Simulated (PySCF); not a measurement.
**SVWN5/aug-cc-pVDZ run of SiH3Cl (chlorosilane)**

Aim: the energy change on altering one bond length of SiH3Cl (chlorosilane) at SVWN5/aug-cc-pVDZ, from 2 runs. 

The results are computed with PySCF 2.14.0.

3 further runs of the same task are left out: 3 set aside as unsound or not needed. Runs told in other sessions of the task aren't counted.

**Experimental background.**

From NIST CCCBDB, for the gas: dipole moment 1.31 D.

The results are compared with them further down.

## 1. Starting point

SiH3Cl has 5 atoms, charge 0, and is taken as a singlet. As SMILES, `[SiH3]Cl`. The shape is that of a PBE0-D4/def2-TZVP optimisation.

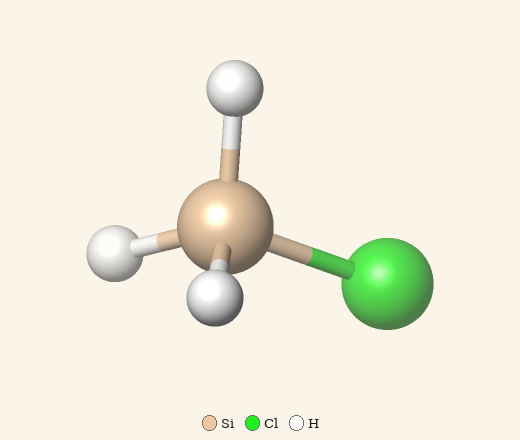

The structure, seen from a chosen angle (silicon light orange, chlorine green, hydrogen white).

## 2. The energy at SVWN5/aug-cc-pVDZ

File run.py:

```python
# [SiH3]Cl
from pyscf import gto, dft

mol = gto.M(
    atom='''
Si    -0.211649     0.035149    -0.058393
Cl     3.473884    -0.970374     0.623421
H     -1.796941    -0.922753     2.039203
H     -1.010437    -1.106813    -2.484801
H     -0.360560     2.825896    -0.197854
''',
    basis='aug-cc-pvdz',
    charge=0,
    unit='bohr',
    max_memory=1860,
    verbose=4,
)

calc0 = dft.RKS(mol, xc='svwn')
calc0.conv_tol = 1e-10
calc0.grids.level = 5
calc0.kernel()
if not calc0.converged:
    calc0 = calc0.newton().run(calc0.mo_coeff, calc0.mo_occ)

etot = calc0.e_tot
print('E(%s) = %.9f' % ('SVWN5', etot))
```

On the command line:

```console
OMP_NUM_THREADS=1 python run.py
```

Standard output:

```text
PySCF version 2.14.0

[... 73 lines left out ...]
converged SCF energy = -748.851646055113
E(SVWN5) = -748.851646055
```

Wall time 5.1 s (1 thread of Arm Neoverse V2, shared host); peak memory 0.26 GiB.

## 3. The distorted shape at the same level

File job.py:

```python
from pyscf import gto, dft

mol = gto.M(
    atom=[
    ('Si', (-0.017442, -1.753530, 0.057658)),
    ('Cl', (1.932858, -2.285630, 0.418458)),
    ('H', (-0.856342, -2.260430, 1.167658)),
    ('H', (-0.440142, -2.357830, -1.226342)),
    ('H', (-0.190800, 1.495400, -0.104700)),
],
    charge=0,
    verbose=4,
    spin=0,
    max_memory=1860,
    basis='aug-cc-pvdz',
)

mf = dft.RKS(mol, xc='svwn')
mf.conv_tol = 1e-10
mf.grids.level = 5
mf.kernel()
if not mf.converged:
    mf = mf.newton().run(mf.mo_coeff, mf.mo_occ)

e_tot = mf.e_tot
print('E = %.10f Eh' % e_tot)
```

On the command line:

```console
OMP_NUM_THREADS=1 python job.py
```

Standard output:

```text
PySCF version 2.14.0

[... 81 lines left out ...]
converged SCF energy = -748.703698207491
E = -748.7036982075 Eh
```

Run time: 6.6 s. Hardware: 1 thread of Arm Neoverse V2, shared host; peak memory 0.26 GiB.

## 4. Summary of results

Level: SVWN5/aug-cc-pVDZ.

| quantity | value |
| --- | --- |
| first shape: total energy | -748.85165 Eh |
| first shape: dipole moment | 1.36 D |
| first shape: HOMO energy | -7.72 eV |
| first shape: LUMO energy | -1.38 eV |
| first shape: HOMO–LUMO gap | 6.33 eV |
| distorted shape: total energy | -748.70370 Eh |
| distorted shape: dipole moment | 2.01 D |
| distorted shape: HOMO energy | -6.00 eV |
| distorted shape: LUMO energy | -4.70 eV |
| distorted shape: HOMO–LUMO gap | 1.31 eV |
| energy change with the Si1–H5 bond stretched from 1.481 to 3.258 Å | 4.026 eV |

One bond (distorted shape) is far stretched, which a spin-restricted single reference describes badly; a broken-symmetry solution may lie lower. With the Si1–H5 bond stretched from 1.481 to 3.258 Å the energy rises by 4.03 eV (93 kcal/mol). The first shape isn't relaxed at this level, so the change isn't measured from a minimum. A restricted reference can't describe the breaking bond well at this length. The measured dipole moment is 1.31 D (NIST CCCBDB); the computed value is 0.05 D (4 %) too high.
